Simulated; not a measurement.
# C3H5NSi: inputs that go wrong

Aim: try 4 inputs for C3H5NSi as typed, read how each ends, and find what has to change.

Program: an electronic-structure code, Gaussian basis. Level of theory: the settings change from run to run. These are calculated values, not measurements.

### 1 The geometry

The geometry comes from an earlier relaxation with PBE0-D4 in a triple-zeta def2 set; it is a stationary point, not always the lowest conformer.

10 atoms, charge 0, spin multiplicity 1.

Atoms are counted from 1 here; the program's logs count them from 0.

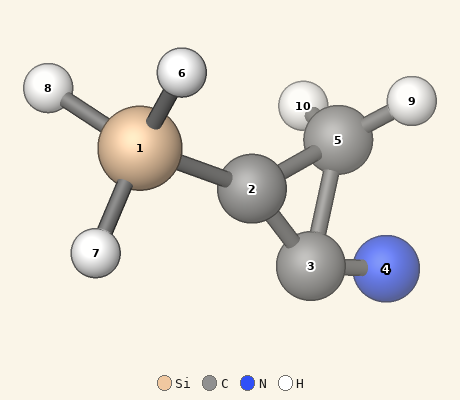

The structure; silicon light orange, carbon grey, nitrogen blue, hydrogen white; atoms are numbered from 1 in the order of the file.

### 2 Try 1

The input, in.yaml:

```yaml
crystal:
  periodic: [false, false, false]
  atoms:
    - {symbol: Si, position_ang: [-0.758319, -1.481813, -0.439154]}
    - {symbol: C, position_ang: [0.307524, -0.068903, -0.049011]}
    - {symbol: C, position_ang: [1.475034, 0.550754, -0.099657]}
    - {symbol: N, position_ang: [1.933128, 1.652676, 0.222973]}
    - {symbol: C, position_ang: [0.275919, 1.377657, 0.520970]}
    - {symbol: H, position_ang: [-1.422873, -2.009953, 0.781707]}
    - {symbol: H, position_ang: [0.114010, -2.526020, -1.029890]}
    - {symbol: H, position_ang: [-1.829534, -1.117048, -1.405203]}
    - {symbol: H, position_ang: [0.203861, 1.453402, 1.599965]}
    - {symbol: H, position_ang: [-0.215551, 2.118146, -0.099800]}
basis:
  gaussian: {orbitals: aug-cc-pVTZ, nuclear_model: gaussian, point_charges: [{charge: 1.00, position_ang: [6.104, -0.715, -0.018]}]}
total_charge: -1
magnetization: {spin_polarized: true, initial_magnetization: 1}
hamiltonian: {xc: {name: wB97}}
accuracy: high
output: {forces: true}
```

Started as:

```bash
> dft run in.yaml --threads 2 --pin off --events-out ev --progress --plain --max-ram 4352MiB
```

Log:

```text
Functional definition: wB97
  name "wB97"
  cite "Chai & Head-Gordon, J. Chem. Phys. 128, 084106 (2008) doi:10.1063/1.2834918"
  cite "Becke, J. Chem. Phys. 107, 8554 (1997) doi:10.1063/1.475007"
  parameter omega = 0.4/bohr
  parameter cx1 = 1.13116
  parameter cx2 = -2.74915
  parameter cx3 = 12.0900
  parameter cx4 = -5.71642
  parameter css1 = -2.55352
  parameter css2 = 11.8926
  parameter css3 = -26.9452
  parameter css4 = 17.0927
  parameter cos1 = 3.99051
  parameter cos2 = -17.0066
  parameter cos3 = 1.07292
  parameter cos4 = 8.88211
  # The coefficients of nought are those of the uniform gas.
  exchange = spin_sum(e_x_unif_sr(omega)*poly(b97_u_x, 1, cx1, cx2, cx3, cx4)) + exact_x_lr(omega)
  correlation = spin_sum(e_c_pw_same_spin*poly(b97_u_same, 1, css1, css2, css3, css4))
      + integral(e_c_pw_opposite_spin*poly(b97_u_opposite, 1, cos1, cos2, cos3, cos4))
Error: with its integrals the run needs 4.40 GiB of memory, and 4.25 GiB are given
refused for memory
```

It took 0.25 s on 2 threads of AMD EPYC 7B13, shared host.

What is wrong: The run ended at the input check. Its message: «with its integrals the run needs 4.40 GiB of memory, and 4.25 GiB are given» The job doesn't fit into the memory allowed. It asks for 4.40 GiB, and 4.25 GiB are there. What to do: raise the memory limit. The input also asks for charge -1 and multiplicity 2, not those of the species named; set them back first.

### 3 Try 2

The input, in.yaml:

```yaml
crystal:
  periodic: [false, false, false]
  atoms:
    - {symbol: Si, position_ang: [-0.758319, -1.481813, -0.439154]}
    - {symbol: C, position_ang: [0.307524, -0.068903, -0.049011]}
    - {symbol: C, position_ang: [1.475034, 0.550754, -0.099657]}
    - {symbol: N, position_ang: [1.933128, 1.652676, 0.222973]}
    - {symbol: C, position_ang: [0.275919, 1.377657, 0.520970]}
    - {symbol: H, position_ang: [-1.422873, -2.009953, 0.781707]}
    - {symbol: H, position_ang: [0.114010, -2.526020, -1.029890]}
    - {symbol: H, position_ang: [-1.829534, -1.117048, -1.405203]}
    - {symbol: H, position_ang: [0.203861, 1.453402, 1.599965]}
    - {symbol: H, position_ang: [-0.215551, 2.118146, -0.099800]}
basis:
  gaussian: {orbitals: cc-pVTZ-rifit}
magnetization: {spin_polarized: true, initial_magnetization: 0}
hamiltonian: {xc: {name: RPBE}, dispersion: d4}
output: {forces: true}
```

The command is unchanged.

Log:

```text
Functional definition: RPBE
  name "RPBE"
  cite "Hammer, Hansen & Nørskov, Phys. Rev. B 59, 7413 (1999) doi:10.1103/PhysRevB.59.7413"
  cite "Perdew, Burke & Ernzerhof, Phys. Rev. Lett. 77, 3865 (1996) doi:10.1103/PhysRevLett.77.3865"
  parameter kappa = 0.804
  parameter beta = 0.06672455060314922
  exchange = rpbe_x(kappa = kappa, mu = beta*pi^2/3)
  correlation = pbe_c(beta = beta)
1683 factors; their error is unknown
the host lacks memory for fits, so the integrals are decomposed
Error: with its mean field the run needs 4.45 GiB of memory, and 4.25 GiB are given
refused for memory
```

It took 2.3 s on 2 threads of AMD EPYC 7B13, shared host; peak memory 0.98 GiB.

What is wrong: The program refused the input. The set cc-pVTZ-rifit is made for fitting, not for orbitals. The message speaks of memory, but more memory would only let a meaningless calculation run. Cure: name an orbital basis such as cc-pVTZ, and keep the fitting set for the fitting key.

### 4 Try 3

The input, in.yaml:

```yaml
crystal:
  periodic: [false, false, false]
  atoms:
    - {symbol: Si, position_ang: [-0.821818, -1.361228, -0.327931]}
    - {symbol: C, position_ang: [0.155372, 0.041068, 0.005537]}
    - {symbol: C, position_ang: [1.532512, 0.306391, -0.054650]}
    - {symbol: N, position_ang: [1.984589, 1.698899, 0.278408]}
    - {symbol: C, position_ang: [0.152645, 1.432811, 0.497723]}
    - {symbol: H, position_ang: [-1.636958, -2.166165, 0.785309]}
    - {symbol: H, position_ang: [0.004804, -2.555262, -1.123091]}
    - {symbol: H, position_ang: [-1.713649, -1.186516, -1.392229]}
    - {symbol: H, position_ang: [0.270487, 1.358299, 1.779994]}
    - {symbol: H, position_ang: [-0.169663, 1.993612, -0.233623]}
basis:
  gaussian: {orbitals: def2-SVPD}
hamiltonian: {xc: {name: wB97M-V}, dispersion: rvv10}
```

The command is unchanged.

Log:

```text
Error: invalid value for `hamiltonian.dispersion`: this functional's text states its nonlocal part
```

Run time: 0.05 s. Hardware: 2 threads of AMD EPYC 7B13, shared host.

**Diagnosis.** The program refused the input. The dispersion term doesn't go with the functional. Its coordinates are also moved off the relaxed structure. Fix: leave the dispersion key out, since this functional holds its own nonlocal correlation.

### 5 Try 4

The input, in.yaml:

```yaml
crystal:
  periodic: [false, false, false]
  atoms:
    - {symbol: Si, position_ang: [-0.713220, -1.471970, -0.434822]}
    - {symbol: C, position_ang: [0.338195, -0.066281, -0.031446]}
    - {symbol: C, position_ang: [1.423421, 0.567195, -0.108444]}
    - {symbol: N, position_ang: [1.892008, 1.640393, 0.189819]}
    - {symbol: C, position_ang: [0.281740, 1.415591, 0.523297]}
    - {symbol: H, position_ang: [-1.437266, -1.999092, 0.755748]}
    - {symbol: H, position_ang: [0.115763, -2.529982, -1.070303]}
    - {symbol: H, position_ang: [-1.863302, -1.097532, -1.362030]}
    - {symbol: H, position_ang: [0.207964, 1.458828, 1.587242]}
    - {symbol: H, position_ang: [-0.204941, 2.056994, -0.096617]}
basis:
  gaussian: {orbitals: aug-cc-pVDZ}
magnetization: {spin_polarized: true, initial_magnetization: 6}
hamiltonian: {xc: {name: PBE0-DH}}
```

Launched as before.

Log, shortened:

```text
Functional definition: PBE0-DH
  name "PBE0-DH"
  cite "Brémond & Adamo, J. Chem. Phys. 135, 024106 (2011) doi:10.1063/1.3604569"
  cite "Perdew, Burke & Ernzerhof, Phys. Rev. Lett. 77, 3865 (1996) doi:10.1103/PhysRevLett.77.3865"
[...]
1645 factors; integrals over basis functions are off by at most 4.4e-4 eV
[...]
mean field -12524.70300198 eV, -460.2743457741 hartree, gradient 2.4e-6 eV, S^2 12.019844; 4 other end points of the search recorded, 0 dependent functions left out
9 core orbitals not correlated: weight in the atoms' cores, before any rotation towards them, 1.000 or more for the frozen orbitals, at most 0.000 for the correlated occupied ones
reference -12524.70305852 eV, -460.2743478520 hartree; 16, 10 occupied and 139, 145 virtual orbitals, 1645 factors
second order -19.58325257 eV of doubles, -0.00000000 eV of singles
Total energy: -12527.15096509 eV, -460.3643067592 hartree
```

Wall time 25 s (2 threads of AMD EPYC 7B13, shared host); peak memory 0.86 GiB.

**Diagnosis.** The run converged, but a converged run isn't a right one. The spin is set far too high for this molecule. Its coordinates are also moved off the relaxed structure. It asks for 6 unpaired electrons; the ground state has 0. Its energy belongs to an excited spin state, not the ground state. To mend it, set initial_magnetization back to that of the ground state.

### 6 How the tries ended

| try | level | ended | cause | time |
| --- | --- | --- | --- | --- |
| 1 | wB97/aug-cc-pVTZ | refused | the job doesn't fit into the memory allowed | 0.25 s |
| 2 | RPBE/cc-pVTZ-rifit | refused | the set cc-pVTZ-rifit is made for fitting, not for orbitals | 2.3 s |
| 3 | wB97M-V/def2-SVPD | refused | the dispersion term doesn't go with the functional | 0.05 s |
| 4 | PBE0-DH/aug-cc-pVDZ | converged | the spin is set far too high for this molecule | 25 s |

**Reading.** 3 refused, 1 converged. A refusal costs next to no computing time. The dangerous case is the input that converges on a wrong geometry, charge, spin, basis or grid: often only a look at the input shows it.
